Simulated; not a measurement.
**Pa: parallel and opposed starts**

Wanted: the moments of Pa and the energy of each order that was tried.

Calculated with an electronic-structure code; LDA with U = 2 eV on Pa f; plane-wave spin-polarised DFT, collinear, default PAW files, self-consistent single point.

## Step 1: The starting structure

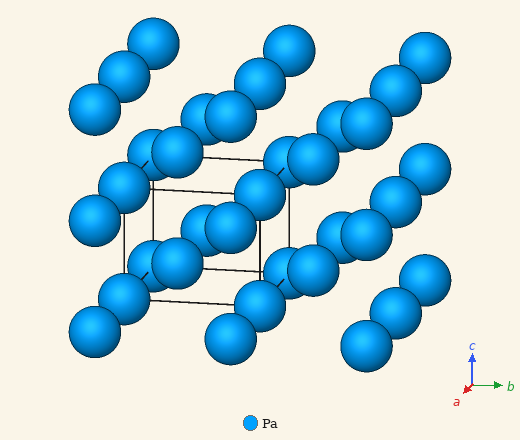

The cell as given, slightly off an axis (protactinium blue). 2×2×2 cells are drawn. This picture shows the conventional cell, with its axes. Some periodic images of atoms are drawn too.

## Step 2: Order 1, typed as ferro +

The density is converged from the given moments; the state reached depends on that start.

All moments start parallel, the simplest order.

input.yaml

```yaml
crystal:
  lattice:
    - [-1.9625, 1.9625, 1.619]
    - [1.9625, -1.9625, 1.619]
    - [1.9625, 1.9625, -1.619]
  atoms:
    - { symbol: Pa, position: [0.0, 0.0, 0.0], spin: 1.0 }
magnetization:
  spin_polarized: true
kpoints:
  mp_grid: { grid: [14, 14, 14] }
hamiltonian:
  xc: lda
  hubbard:
    sites: [{ species: Pa, l: f, u_eff: 2.0 }]
    projectors: ortho-atomic
scf:
  occupations: { method: fermi_dirac, width: 0.1 }
checkpoint:
  write: ground.run
  compress: false
  write_wavefunctions: false
  write_every: 100000
```

Started as:

```
dft run input.yaml --threads 4 --pin off --max-ram 8192MiB --backend cpu --events-out ev --progress --plain --runs-dir out
```

Numbers of over 12 decimals in the logs are rounded to 6 here.

The log of the run:

```text
band count auto-derived: 16, from the close of a first SCF at 11 (N_el = 13.0; filled up to band 7; 11 by the electrons, moments and atoms)
Engine: dft, x86_64-unknown-linux-gnu
Pseudopotentials: kind: paw
Pseudopotential: Pa, paw, valence charge 13, recommended cutoff 420 eV (normal), Pa.paw
Functional definition: SPW92
  exchange = slater_x
  correlation = pw_c
Crystal: 1 atoms, lattice volume = 24.942 Å³
Basis set: ecut = 420 eV, 513 PW (Γ)
Bands: 11, of which v1, the nominal top of the filled ones, is band 7 counted from 1 (6 counted from 0)
Symmetry: 16 space group operations
Space group: I4/mmm (ITA 139), of the structure as read, at distance tolerance 2.9e-5 Å
Magnetic group: BNS 139.531 (UNI 1191), of the structure as read, at distance tolerance 2.9e-5 Å
k-points: 244 of 2744
Non-local potential: Pa, projectors of the file, l = 0: 3, l = 1: 2, l = 2: 2, l = 3: 3
PAW form: soft (Blöchl's): semilocal exchange-correlation on the pseudo side does not see the compensation charge
PAW frozen core: Pa, regenerated for the run's functional, and the local potential with it (the file was generated under x = pbe(κ = 0.804, μ = 0.219515), c = pbe(β = 0.066725))
PAW one-centre angular grid: Pa, 590 points (default); XC on 64 Gauss nodes
Initial density: superposition of atomic densities (chi_scale 0.1, normalization cell)
Starting moments: Σ|m| = 1 μB on 1 of 1 site
Initial wavefunctions: pseudopotential atomic-orbital guess
Functional: x = slater, c = lda
SCF iter   1: F=—  HF=-13278.167470 eV  |F-HF|=—  |Δ(HF+E_count)|=         —  Δρ=5.75e-2 (↑5.75e-2 ↓3.70e-2)  dr2=2.32e0  dr2_m=8.89e-2  M=0.342 μB ∫|m|=0.342 μB  β_m=0.30  ethr=3.10e-3  ⟨swp⟩=5.0  Hψ=27677  notcnv=0
preconditioner: auto → none  [metal: Δε(μ)=0.003 eV  Ē_g=12.791 eV  σ=0.100 eV  W_gap=0.01  n_scr=4 (ndim 8)  ℏωp=24.7 eV  f_vac=0.000  D(μ)=1.42/eV (n_scr^D=16)  sad-step TF]
SCF iter   2: F=—  HF=-13277.815079 eV  |F-HF|=—  |Δ(HF+E_count)|=   3.52e-1  Δρ=3.92e-2 (↑3.92e-2 ↓2.49e-2)  dr2=1.05e0  dr2_m=4.76e-2  M=0.300 μB ∫|m|=0.300 μB  β_m=0.30  ethr=3.10e-3  ⟨swp⟩=3.0  Hψ=13669  notcnv=0
SCF iter   3: F=—  HF=-13277.473987 eV  |F-HF|=—  |Δ(HF+E_count)|=   3.41e-1  Δρ=1.13e-2 (↑1.10e-2 ↓1.13e-2)  dr2=4.55e-2  dr2_m=1.56e-2  M=0.344 μB ∫|m|=0.344 μB  β_m=0.30  ethr=3.10e-3  ⟨swp⟩=3.9  Hψ=13515  notcnv=0
SCF iter   4: F=—  HF=-13277.509001 eV  |F-HF|=—  |Δ(HF+E_count)|=   3.50e-2  Δρ=8.33e-3 (↑8.33e-3 ↓7.70e-3)  dr2=3.81e-3  dr2_m=1.30e-2  M=0.274 μB ∫|m|=0.274 μB  β_m=0.30  ethr=3.50e-4  ⟨swp⟩=3.1  Hψ=12182  notcnv=0
SCF iter   5: F=—  HF=-13277.532897 eV  |F-HF|=—  |Δ(HF+E_count)|=   2.39e-2  Δρ=6.77e-3 (↑5.88e-3 ↓6.77e-3)  dr2=1.48e-3  dr2_m=8.82e-3  M=0.238 μB ∫|m|=0.238 μB  β_m=0.30  ethr=2.93e-5  ⟨swp⟩=2.3  Hψ=11048  notcnv=0
SCF iter   6: F=—  HF=-13277.540236 eV  |F-HF|=—  |Δ(HF+E_count)|=   7.34e-3  Δρ=5.84e-3 (↑5.84e-3 ↓5.48e-3)  dr2=1.45e-4  dr2_m=7.27e-3  M=0.196 μB ∫|m|=0.196 μB  β_m=0.30  ethr=1.14e-5  ⟨swp⟩=2.7  Hψ=9820  notcnv=0
SCF iter   7: F=—  HF=-13277.545276 eV  |F-HF|=—  |Δ(HF+E_count)|=   5.04e-3  Δρ=4.93e-3 (↑4.93e-3 ↓4.93e-3)  dr2=1.49e-5  dr2_m=5.54e-3  M=0.166 μB ∫|m|=0.166 μB  β_m=0.30  ethr=1.12e-6  ⟨swp⟩=2.5  Hψ=8344  notcnv=0
SCF iter   8: F=—  HF=-13277.548687 eV  |F-HF|=—  |Δ(HF+E_count)|=   3.41e-3  Δρ=4.47e-3 (↑4.47e-3 ↓4.21e-3)  dr2=4.33e-5  dr2_m=4.30e-3  M=0.139 μB ∫|m|=0.139 μB  β_m=0.30  ethr=1.15e-7  ⟨swp⟩=2.0  Hψ=9315  notcnv=0
SCF iter   9: F=—  HF=-13277.550961 eV  |F-HF|=—  |Δ(HF+E_count)|=   2.27e-3  Δρ=3.79e-3 (↑3.75e-3 ↓3.79e-3)  dr2=2.81e-6  dr2_m=3.24e-3  M=0.117 μB ∫|m|=0.117 μB  β_m=0.30  ethr=1.15e-7  ⟨swp⟩=2.1  Hψ=9179  notcnv=0
Mixer restart at iter 9: flushing history
spin-set hold released at iteration 9 (site moments contracting): the magnetisation degrees of freedom join the quasi-Newton model from the next iteration; the mixer history was flushed
[...]
SCF 1, on 11 bands, converged in 15 iterations: F = -13277.555957 eV; the run's SCF on all bands comes behind
  greatest PAW one-centre occupation: 0.987 electrons in one spin orbital (limit 2), on the Pa atom at site 0 (counted from 0), in its partial waves of l = 0
The result of the SCF on 11 bands, without forces or a stress, told ahead of the SCF on all bands, whose result is the run's:
SCF converged after 15 iterations
Magnetization: 0.0001 μB (6.5001 up, 6.4999 down)
Absolute magnetization: 0.0001 μB (∫|ρ↑−ρ↓|, with the PAW one-centre terms)
Spin contamination: 0.0000 ħ² per cell (⟨S²⟩ above its minimum at these occupations)
Per-site moments (μB) at R_I (Å): [(0.00010912, 1.325401)]
Free energy (F): -13277.555957 eV
Harris-Foulkes:  -13277.555957 eV  (|F-HF|=2.66e-9)
Internal energy: -13277.493641 eV  (E = F + TS)
E sigma→0 (E₀):  -13277.524799 eV
Entropy (-TS):   -0.062316 eV (-62.316 meV/atom)
Fermi energy:    20.120854 eV
--- Per-component energies (eV) ---
  E_band       = 57.394636
  E_kinetic    = 252.085580
  E_local      = -283.210047  (includes V_loc(G=0)·N_el)
  E_nonlocal   = 188.672499
  E_hartree    = 90.926409
  E_xc         = -237.046048
  E_vxc        = -182.817246  (∫ρ·V_xc dr)
  E_hubbard    = 1.194543  (on-site DFT+U / exact-exchange correction)
  E_vhub       = 1.026056  (the Hubbard potential's part of the band-sum identity)
  E_paw        = -12089.287397  (= ΣΔE_a)
  E_vpaw       = -100.215170  (= ΣTr[D̂ρ^β])
  E_aug_tail   = 0.000004  (compensation charges beyond the density's cutoff)
  E_ewald      = -1201.101381
  E_core_change = 0.272197  (= ΣΔE_core)
  E_smearing   = -0.062316  (= −TS)
  E_closure    = 0.000000  (closes the sum)
  Σ components = -13277.555957   (vs F -13277.555957, Δ=0.00e0)
--- Band table (eV; the first three rows and the last of 488) ---
  k-point 0 ↑: bands = [... 3 lower, 3.4469, 15.1795, 19.6547, 19.8334, 19.8334, 20.8809, 22.0723, 22.0723]
  k-point 1 ↑: bands = [... 3 lower, 3.4037, 15.4709, 19.4687, 19.8232, 20.0875, 20.8832, 22.0425, 22.0669]
  k-point 2 ↑: bands = [... 3 lower, 3.2850, 16.1490, 19.3653, 19.7970, 20.4623, 20.8902, 22.0130, 22.0546]
  k-point 243 ↓: bands = [... 3 lower, 1.7966, 15.8598, 16.5236, 20.8078, 21.3342, 21.3342, 21.6919, 22.3267]
WARN, of that result alone: the starting moments were not kept: the SCF closed with an absolute magnetisation of 1.4e-4 μB, where they sum to 1 μB in size (1 site). That is at most 0.1 of that sum. Measured as dr2_m measures the in/out step, that magnetisation stands 5.7e-9 eV from none, at or under the dr2_threshold of 1.0e-7 eV: it is no larger than a step whose dr2_m would equal this threshold. The system may hold [...]
Bands: 16, of which v1, the nominal top of the filled ones, is band 7 counted from 1 (6 counted from 0)
Initial density: handed on by an earlier stage of this run
Starting moments: Σ|m| = 1 μB on 1 of 1 site; this step starts from the density that it was given
[...]
SCF iter   1: F=—  HF=-13277.555957 eV  |F-HF|=—  |Δ(HF+E_count)|=         —  Δρ=7.32e-6 (↑7.32e-6 ↓3.92e-6)  dr2=8.26e-9  dr2_m=5.25e-9  M=0.000 μB ∫|m|=0.000 μB  β_m=0.30  ethr=1.35e-8  ⟨swp⟩=3.4  Hψ=65197  notcnv=0
preconditioner: auto → none  [metal: Δε(μ)=0.007 eV  Ē_g=13.728 eV  σ=0.100 eV  W_gap=0.02  n_scr=4 (ndim 8)  ℏωp=24.7 eV  f_vac=0.000  D(μ)=1.84/eV (n_scr^D=16)]
iter 2 did not close the SCF: its close was put off for a magnetic moment that had not settled (scf_convergence_deferred on its scf_iter line)
SCF iter   2: F=-13277.555957 eV  HF=-13277.555957 eV  |F-HF|=4.15e-9  |Δ(HF+E_count)|=  4.09e-10  Δρ=5.22e-6 (↑5.22e-6 ↓3.54e-6)  dr2=2.07e-9  dr2_m=3.69e-9  M=0.000 μB ∫|m|=0.000 μB  β_m=0.63  ethr=6.35e-11  ⟨swp⟩=4.3  Hψ=22498  notcnv=0
iter 3 did not close the SCF: its close was put off for a magnetic moment that had not settled (scf_convergence_deferred on its scf_iter line)
SCF iter   3: F=-13277.555957 eV  HF=-13277.555957 eV  |F-HF|=6.28e-10  |Δ(HF+E_count)|=   6.85e-9  Δρ=2.07e-6 (↑1.95e-6 ↓2.07e-6)  dr2=1.21e-10  dr2_m=8.92e-10  M=0.000 μB ∫|m|=0.000 μB  β_m=0.81  ethr=1.59e-11  ⟨swp⟩=1.0  Hψ=19849  notcnv=0
iter 4 did not close the SCF: its close was put off for a magnetic moment that had not settled (scf_convergence_deferred on its scf_iter line)
SCF iter   4: F=-13277.555957 eV  HF=-13277.555957 eV  |F-HF|=3.75e-10  |Δ(HF+E_count)|=   1.33e-9  Δρ=1.18e-6 (↑1.18e-6 ↓3.81e-7)  dr2=5.24e-10  dr2_m=7.85e-11  M=0.000 μB ∫|m|=0.000 μB  β_m=0.78  ethr=1.00e-12  ⟨swp⟩=1.0  Hψ=21497  notcnv=0
iter 5 did not close the SCF: its close was put off for a magnetic moment that had not settled (scf_convergence_deferred on its scf_iter line)
SCF iter   5: F=-13277.555957 eV  HF=-13277.555957 eV  |F-HF|=1.78e-10  |Δ(HF+E_count)|=  2.91e-11  Δρ=6.88e-7 (↑3.02e-7 ↓6.88e-7)  dr2=2.41e-10  dr2_m=1.72e-11  M=0.000 μB ∫|m|=0.000 μB  β_m=0.69  ethr=1.00e-12  ⟨swp⟩=1.0  Hψ=21503  notcnv=0
SCF iter   6: F=-13277.555957 eV  HF=-13277.555957 eV  |F-HF|=3.27e-11  |Δ(HF+E_count)|=  4.55e-11  Δρ=3.01e-7 (↑1.15e-7 ↓3.01e-7)  dr2=3.73e-11  dr2_m=4.33e-12  M=0.000 μB ∫|m|=0.000 μB  ethr=1.00e-12  ⟨swp⟩=1.0  Hψ=19802  notcnv=0
SCF 2 converged in 6 iterations: F = -13277.555957 eV  dr2 = 3.73e-11
WARN: the starting moments were not kept: the SCF closed with an absolute magnetisation of 2.1e-6 μB, where they sum to 1 μB in size (1 site). That is at most 0.1 of that sum. Measured as dr2_m measures the in/out step, that magnetisation stands 1.4e-12 eV from none, at or under the dr2_threshold of 1.0e-7 eV: it is no larger than a step whose dr2_m would equal this threshold. The system may hold no moment; this SCF  [...]
SCF converged after 21 iterations (15 of them on 11 bands)
Magnetization: 0.0000 μB (6.5000 up, 6.5000 down)
Absolute magnetization: 0.0000 μB (∫|ρ↑−ρ↓|, with the PAW one-centre terms)
Spin contamination: 0.0000 ħ² per cell (⟨S²⟩ above its minimum at these occupations)
Per-site moments (μB) at R_I (Å): [(1.7198239971931796e-6, 1.325401)]
Free energy (F): -13277.555957 eV
Harris-Foulkes:  -13277.555957 eV  (|F-HF|=3.27e-11)
Internal energy: -13277.493639 eV  (E = F + TS)
E sigma→0 (E₀):  -13277.524798 eV
Entropy (-TS):   -0.062317 eV (-62.317 meV/atom)
Fermi energy:    20.120840 eV
--- Per-component energies (eV) ---
  E_band       = 57.394632
  E_kinetic    = 252.085592
  E_local      = -283.210411  (includes V_loc(G=0)·N_el)
  E_nonlocal   = 188.672843
  E_hartree    = 90.926545
  E_xc         = -237.046008
  E_vxc        = -182.817191  (∫ρ·V_xc dr)
  E_hubbard    = 1.194550  (on-site DFT+U / exact-exchange correction)
  E_vhub       = 1.026060  (the Hubbard potential's part of the band-sum identity)
  E_paw        = -12089.287569  (= ΣΔE_a)
  E_vpaw       = -100.215240  (= ΣTr[D̂ρ^β])
  E_aug_tail   = 0.000004  (compensation charges beyond the density's cutoff)
  E_ewald      = -1201.101381
  E_core_change = 0.272197  (= ΣΔE_core)
  E_smearing   = -0.062317  (= −TS)
  E_closure    = 0.000000  (closes the sum)
  Σ components = -13277.555957   (vs F -13277.555957, Δ=0.00e0)
--- Band table (eV; the first three rows and the last of 488) ---
  k-point 0 ↑: bands = [... 3 lower, 3.4470, 15.1796, 19.6548, 19.8335, 19.8335, 20.8809, 22.0724, 22.0724, ... 5 higher]
  k-point 1 ↑: bands = [... 3 lower, 3.4038, 15.4709, 19.4687, 19.8232, 20.0875, 20.8833, 22.0425, 22.0669, ... 5 higher]
  k-point 2 ↑: bands = [... 3 lower, 3.2851, 16.1490, 19.3654, 19.7971, 20.4624, 20.8903, 22.0130, 22.0547, ... 5 higher]
  k-point 243 ↓: bands = [... 3 lower, 1.7966, 15.8597, 16.5237, 20.8076, 21.3341, 21.3341, 21.6919, 22.3266, ... 5 higher]
Occupation matrices written to <dir>
```

The job ended after 5.3 s (4 threads of Intel Xeon 6975P-C (Granite Rapids), shared host; peak memory 0.55 GiB; 18 s of CPU time).

The site moment vanishes on all atoms.

The run ends non-magnetic by the rule used here (no moment over 0.15 μB; the largest is 0.000).

(Part 1 of 2 ends here.)

[Logs and program files are shortened in this print: banners, set-up blocks, solver, clock and traceback lines can be left out without a mark of their own.]

[Logs are printed without paths, hosts, clocks, repeated set-up lines and the standing remarks that a program may print on its own settings, such as how far it seeks lower states.]

[Hosts, paths, dates, database ids (printed as entryN), source tags and the programs' standing remarks are cut or masked in the printed files.]

[Where a cell is said to come from a database of computed structures, the database is the Materials Project.]
